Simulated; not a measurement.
# Na_Li (−1) in a 54-atom cell of LiF (Fm-3m), part 2 of 2

Wanted: the geometry of Na_Li at charge −1 in LiF (Fm-3m), and the states that it brings. We take a cell of 54 host atoms with 1 Li taken out and 1 Na put in.

Plane-wave PAW DFT, PBEsol; relaxation and single points of a defect supercell at fixed charge in a uniform background.

So far: Starting point; Relaxing the atoms, PBEsol.

## 3. Single point on the relaxed structure

Level of this step: plane-wave PAW DFT, PBEsol; single point of a charged defect supercell on the structure relaxed with PBEsol; PAW set soft_1.

Defect states can disperse in a cell of this size, so the energy is taken again at a 2×2×2 shifted mesh, on the relaxed structure. This run also reports how far each state near the gap is spread, and the spin density at the nuclei.

The sampling is now a 2×2×2 shifted mesh.

Input file qm1_M1.point/input.yaml:

```yaml
crystal:
  checkpoint: "../qm1_M1.relax.run"
  host: checkpoint
total_charge: -1
basis:
  ecutwfc: 420
  xc_grid: 2
hamiltonian:
  xc: pbesol
  pseudopotentials: { kind: paw, paw: { folder: soft_1 }, xc_functional: pbe }
kpoints:
  mp_grid: { grid: [2, 2, 2], shift: [0.5, 0.5, 0.5] }
magnetization:
  spin_polarized: true
  initial_magnetization: 1
  spin_locking: { lock_magnetization: hard }
scf:
  occupations: { method: fermi_dirac, width: 0.01 }
  max_iter: 60
output:
  forces: true
  eigenvalues: true
  charged_corrections:
    epsilon: 2.09
    static_epsilon: 9.46
    defect_position: [0.666667, 0.666667, 0.333333]
  eigenstates: { localisation: true }
  populations: true
  efg: {}
  band_densities: [{ bands: [v1, v1] }, { bands: [c1, c1] }]
  write_density: true
  write_potential: true
  volumetric_format: npy
  elf: true
checkpoint:
  read: "../qm1_M1.relax.run"
  write: "../qm1_M1.point.run"
  compress: false
  write_wavefunctions: false
  write_every: 100000
```

Run with:

```bash
$ dft run input.yaml --threads 4 --pin off --max-ram 7536MiB --backend cpu --events-out ev --progress --plain --runs-dir out
```

Numbers of over 12 decimals in the logs are rounded to 6 here.

The program printed:

```text
[...]
Warning: at least one further symmetry operation maps every atom of the structure, as the run holds it, onto an atom to within 2.02e-5 (fractional), and is not used: no operation is sought that the atoms, as the run holds them, miss by more than 2.00e-5, [...]
crystal.checkpoint: the structure is that of <dir>, a `relax` run, at its step 5: its result, under pbesol at a charge of -1 e; 54 atoms read, 0 with a starting moment; crystal.structure_sha256 for this input is
[...]
Crystal: 54 atoms, lattice volume = 434.138 Å³
Basis set: ecut = 420 eV, 8441 PW (Γ), exchange–correlation on 120×120×120 points (8 copies of the dense FFT grid, shifted against one another)
Bands: 193, of which v1, the nominal top of the filled ones, is band 139 counted from 1 (138 counted from 0)
Symmetry: 1 space group operations
[...]
k-points: 4 of 8 (time reversal used)
[...]
Stability of the state it starts from, as read at its close in the collinear treatment: not read negative (Ritz values of 1 − χ₀K, real part plus size of imaginary part, from 1.0 to 1.2, by its mixing steps under no symmetry); [...]
Starting moments: Σ|m| = 1 μB on 54 of 54 sites; this step starts from the density that it was given
[...]
iter 1 solved again at ethr=5.00e-6 eV; its pass at ethr=3.10e-3 eV (dr2=1.38e-2 eV) is discarded
[...]
SCF iter   8: F=-28438.315882 eV  HF=-28438.315882 eV  |F-HF|=6.15e-10  |Δ(HF+E_count)|=   3.07e-9  Δρ=4.21e-7 (↑3.44e-7 ↓4.21e-7)  dr2=2.10e-9  dr2_m=1.07e-10  M=1.000 μB ∫|m|=1.026 μB  ethr=1.13e-11  ⟨swp⟩=6.1  Hψ=6799  notcnv=0
SCF 1 converged in 8 iterations: F = -28438.315882 eV  dr2 = 2.10e-9
[...]
SCF converged after 8 iterations
[...]
Magnetization: 1.0000 μB (139.0000 up, 138.0000 down)
Absolute magnetization: 1.0262 μB (∫|ρ↑−ρ↓|, with the PAW one-centre terms)
[...]
Per-site moments (μB) at R_I (Å): [(0.00332518, 0.775144), (0.00302443, 0.817162), (0.00491526, 0.825301), [... 51 left out ...]
Free energy (F): -28438.315882 eV
[...]
Internal energy: -28438.315882 eV  (E = F + TS)
E sigma→0 (E₀):  -28438.315882 eV
Fermi energy:    10.534570 (↑ 10.918430, ↓ 5.760083) eV
[...]
--- Forces (eV/Å), atoms counted from 1 ---
  atom   1  Li     0.00430854     0.00193739    -0.02165762
  atom   2  F     -0.00466155    -0.00478249     0.01050098
  [... 18 atoms left out ...]
  atom  21  Li    -0.02574492     0.02548900     0.00071327
  [... 6 atoms left out ...]
  atom  28  F      0.01833795     0.01321156    -0.11242111
  [... 3 atoms left out ...]
  atom  32  F      0.01829487    -0.11211741     0.01350581
  [... 1 atom left out ...]
  atom  34  F      0.11228586    -0.01820868    -0.01835622
  [... 2 atoms left out ...]
  atom  37  Li     0.00011241     0.02430176    -0.02422830
  [... 1 atom left out ...]
  atom  39  Li    -0.01787411     0.00291170    -0.01775865
  [... 4 atoms left out ...]
  atom  44  F     -0.11226927     0.01802864     0.01826659
  [... 1 atom left out ...]
  atom  46  F     -0.01835854     0.11254998    -0.01350709
  [... 3 atoms left out ...]
  atom  50  F     -0.01864485    -0.01319109     0.11226194
  atom  51  Na     0.00020639    -0.00018520     0.00031156
  [... 3 atoms left out ...]
  max |Σ_I F_I| component: 4.83e-7 eV/Å
--- PAW observables at the nuclei: V_zz in 10²¹ V/m², potentials from the cell's mean, atoms counted from 1 ---
  [... 40 lines on atoms farther from the defect left out ...]
  atom  21  Li V_zz =    -0.028868   η = 0.4722   by run symmetry: allowed
            electrostatic potential = -166.801412 V   contact ρ = 93.091136 e/Å³   contact ρ_s (e/Å³): all electrons +0.140460, valence +0.139239
  [... 12 lines on atoms farther from the defect left out ...]
  atom  28  F  V_zz =    -1.418949   η = 0.0111   by run symmetry: allowed
[...]
atom  32  F  V_zz =    -1.418715   η = 0.0114   by run symmetry: allowed
[...]
atom  34  F  V_zz =    -1.419115   η = 0.0116   by run symmetry: allowed
[...]
atom  37  Li V_zz =    -0.029163   η = 0.4412   by run symmetry: allowed
[...]
atom  39  Li V_zz =    -0.031177   η = 0.5789   by run symmetry: allowed
[...]
atom  44  F  V_zz =    -1.419155   η = 0.0120   by run symmetry: allowed
[...]
atom  46  F  V_zz =    -1.418866   η = 0.0109   by run symmetry: allowed
[...]
atom  50  F  V_zz =    -1.418761   η = 0.0109   by run symmetry: allowed
[...]
atom  51  Na V_zz =    -0.007693   η = 0.7899   by run symmetry: allowed
[...]
--- Charged-cell corrections in eV (Makov–Payne, q = -1.000 e, ε = 2.090 of the electrons, 9.460 with the ions) ---
[...]
E_corr1          = +1.314032  (monopole, q²α_M/2εL)
  F Makov-Payne    = n/a  (the rows are of the electrons' constant alone; dft place-levels tells what screens the charge)
[...]
--- Band table (eV; the first three rows and the last of 8) ---
[...]
[... further k-points left out ...]
--- Löwdin populations: 54 sites ---
  site symbol       q [e]    m [muB]
     0     Li      2.2375     0.0156
     1      F      7.7280     0.0068
  [... 18 atoms left out ...]
    20     Li      2.2498     0.0303
  [... 6 atoms left out ...]
    27      F      7.7343     0.0133
  [... 3 atoms left out ...]
    31      F      7.7343     0.0133
  [... 1 atom left out ...]
    33      F      7.7343     0.0133
  [... 2 atoms left out ...]
    36     Li      2.2496     0.0301
  [... 1 atom left out ...]
    38     Li      2.2520     0.0326
  [... 4 atoms left out ...]
    43      F      7.7343     0.0133
  [... 1 atom left out ...]
    45      F      7.7343     0.0133
  [... 3 atoms left out ...]
    49      F      7.7343     0.0133
    50     Na      8.3262     0.1094
  [... 3 atoms left out ...]
  spilling = 0.005896 (of n_electrons = 277.000000)
--- Band densities, each state counted as filled ---
  window                                       electrons  max residual (eV)  cut levels
  bands: [v1, v1]                    1.000000 + 1.000000             2.2e-4           0
  bands: [c1, c1]                    1.000000 + 1.000000             2.6e-4           0
```

Run time: 71 s. Hardware: 4 threads of Arm Neoverse V1, shared host; peak memory 2 GiB; 4.4 min of CPU time.

Under PBEsol at a 2×2×2 shifted mesh the largest force component on this structure is 0.11 eV/Å, so it isn't at rest in these settings.

States next to the filling edge at the first k-point, on the run's own zero (eigenstates.tsv). The participation number counts the atoms that a state is spread over, of 54; bands count from 0.

```tsv
spin	band	energy (eV)	occupation	participation	largest share on	share
down	132	0.971	1.00	22.5	F30	0.07
down	133	1.015	1.00	19.9	F34	0.08
down	134	1.035	1.00	22.9	F34	0.07
down	135	1.036	1.00	22.6	F32	0.07
down	136	1.150	1.00	22.4	F44	0.07
down	137	1.150	1.00	22.4	F32	0.07
down	138	10.362	0.00	52.3	Na51	0.04
down	139	11.385	0.00	47.5	F6	0.04
down	140	11.761	0.00	49.1	F6	0.03
down	141	11.884	0.00	50.5	Li5	0.03
down	142	12.003	0.00	45.1	F8	0.04
up	133	1.001	1.00	20.2	F34	0.08
up	134	1.021	1.00	23.5	F34	0.07
up	135	1.022	1.00	23.2	F32	0.07
up	136	1.135	1.00	22.9	F44	0.07
up	137	1.136	1.00	22.8	F32	0.07
up	138	10.215	1.00	50.2	Na51	0.04
up	139	11.248	0.00	46.1	F6	0.05
up	140	11.631	0.00	48.6	Li5	0.03
up	141	11.779	0.00	50.4	F26	0.03
up	142	11.906	0.00	47.7	F8	0.03
up	143	11.907	0.00	47.6	F20	0.03
```

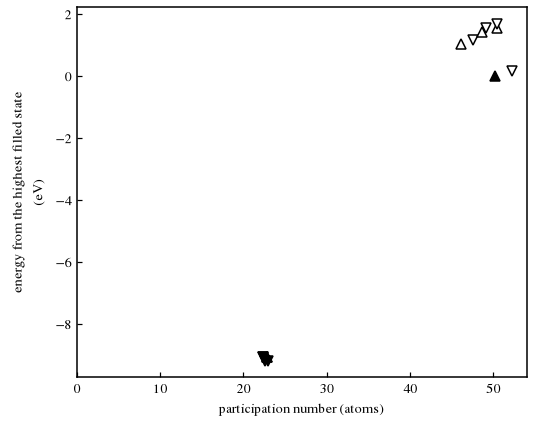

States next to the filling edge at the first k-point: energy against spread. Filled marks are occupied, open marks empty; triangles up and down are the spins.

Löwdin populations of the atoms near the centre, and their excess over far atoms of the same element, which can also hold differences between inequivalent host sites (the log counts sites from 0):

```tsv
atom	distance from the centre (Å)	electrons	excess
Na51	0.01	8.326	-
F50	2.14	7.734	0.006
F34	2.14	7.734	0.006
F32	2.14	7.734	0.006
F46	2.14	7.734	0.006
F44	2.14	7.734	0.006
F28	2.15	7.734	0.006
Li39	2.86	2.252	0.013
```

The atoms' spheres hold 0.27 of the 1 μB, none over 0.02 μB.

Contact couplings A = (2/3) μ0 ge μB gN μN ρs / (2S h), for each element's most abundant magnetic isotope:

```tsv
atom	isotope	distance from the centre (Å)	contact spin density (e/Å³)	A (MHz)
F28	19F	2.15	1.39	866.3
F46	19F	2.14	1.39	866.2
F32	19F	2.14	1.39	866.1
F50	19F	2.14	1.39	866.0
F44	19F	2.14	1.39	866.0
F34	19F	2.14	1.39	866.0
F26	19F	3.48	0.880	548.5
F52	19F	3.47	0.880	548.4
F8	19F	3.48	0.787	490.7
F16	19F	3.48	0.787	490.7
```

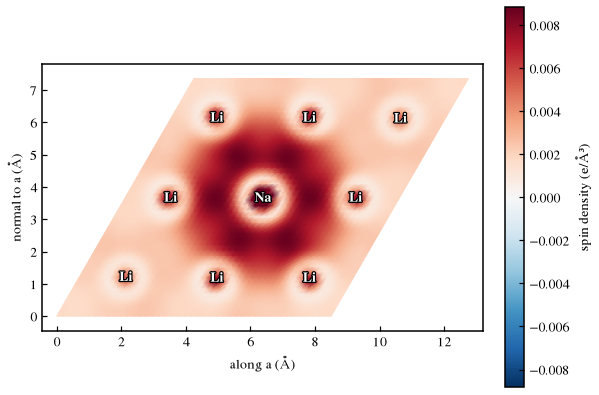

Spin density in the ac plane at fractional y = 0.667, through the centre, with atoms of Li and Na within 0.45 Å of it.

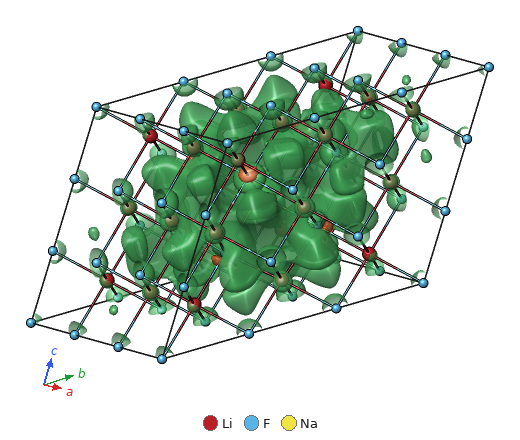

Surfaces of spin density = ±0.003 e/Å³, which hold about 50 % of the integral of its size. The two colours are the two signs. Bonds to atoms that aren't drawn are left out.

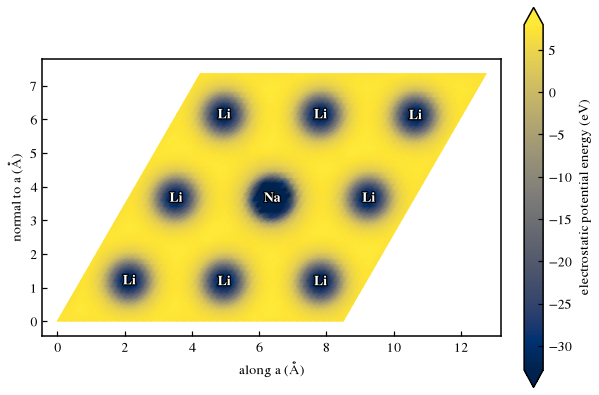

Electrostatic potential energy in the ac plane at fractional y = 0.667, through the centre, with atoms of Li and Na within 0.45 Å of it. With pseudopotentials it is smooth inside the atoms' cores, unlike the true potential.

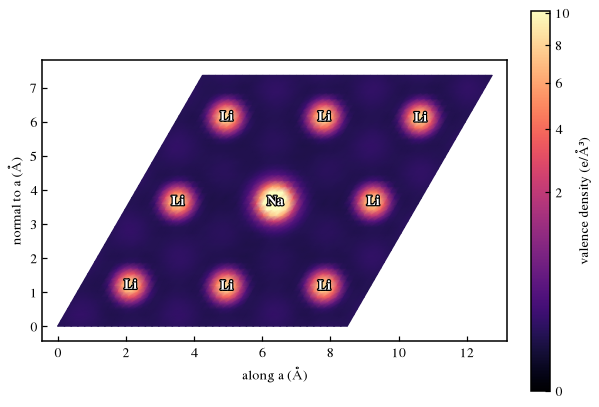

Valence density in the ac plane at fractional y = 0.667, through the centre, with atoms of Li and Na within 0.45 Å of it. It is the smooth field of the valence electrons, not physical close to the nuclei. The colour scale is stretched toward low values.

From the caveats of place-levels on the PBEsol run of this state at a 2×2×2 shifted mesh, each cut to its opening words:

- charge −1 (1 μB): it parts from the run at its places by a charge that spreads by about 2 Å along one vector (1.2 Å or more is wide), by its potential at epsilon 2.09, taken for [...]
- charge −1 (1 μB): a band-filling correction moves a carrier to the host's band edge, which changes its energy by -0.645 eV
- charge −1 (1 μB): its alignment with the host at atomic sites is doubtful: the cell is too small to show whether the defect's potential has decayed: take a larger one
- charge −1 (1 μB): its moments are held at its close (magnetization.spin_locking), by a field of 0.173 eV a Bohr magneton, and its energy and levels are of the state that this [...]

## 4. What came out

```
charge                                                                 : −1
total moment                                                           : 1.00 μB, locked in the input
energy gained in the first finished relaxation of this state as set up : 0.80 eV, from the randomly displaced start
largest displacement from the ideal sites                              : 0.14 Å
neighbours of Na51                                                     : F 2.14, F 2.14, F 2.14, F 2.14, F 2.14, F 2.14 Å
move of Na51 off its site                                              : 0.00 Å
states at the filling edge                                             : highest filled above lowest empty
```

What this shows: At charge −1 the cell relaxes by 0.80 eV from its start (a figure that depends in part on that start) in its first finished relaxation; after the last one (PBEsol) atoms stand up to 0.14 Å from the ideal sites. place-levels (PBEsol) holds charge −1 at 1 μB, and puts (0/−1) at 9.13 eV (with band filling) above the valence top, with a gap of 9.06 eV. The energy fell by 0.802 eV from the randomly displaced start; against the sites as typed, F32 ends farthest off, by 0.14 Å, once the mean shift is taken out. Against a neutral run at the same places, place-levels reads the difference in charge as wide (1.99 Å where it is widest against the cell, wide from 1.20 Å); the carrier so read can be that of either run. Under PBEsol at a 2×2×2 shifted mesh, the highest filled level lies above the lowest empty one, over k-points or spin channels, under a smearing of 0.01 eV. Under PBEsol at a 2×2×2 shifted mesh, the place-levels run that reads this state adds a band-filling term of -0.64 eV, which it does where it finds carriers beyond a band edge of the host. Under PBEsol the spin or a carrier reads as spread out; as far as it is, those hyperfine couplings shrink as the cell grows and aren't those of a centre alone. Keep in mind: the images are only 8.5 Å apart; PBEsol makes the gap too small and tends to spread out bound carriers; force components of up to 0.11 eV/Å remain in a run at the final settings.

[Logs are printed without paths, hosts, clocks, repeated set-up lines and the standing remarks that a program may print on its own settings, such as how far it seeks lower states.]

[Hosts, paths, dates, database ids (printed as entryN), source tags and the programs' standing remarks are cut or masked in the printed files.]

[A defect's name tells the site on which it was built; relaxed atoms can leave that site.]

[For some hosts the program warned that the k-mesh of the response run may be too coarse for force constants and the static dielectric constant; such warnings are not shown here.]
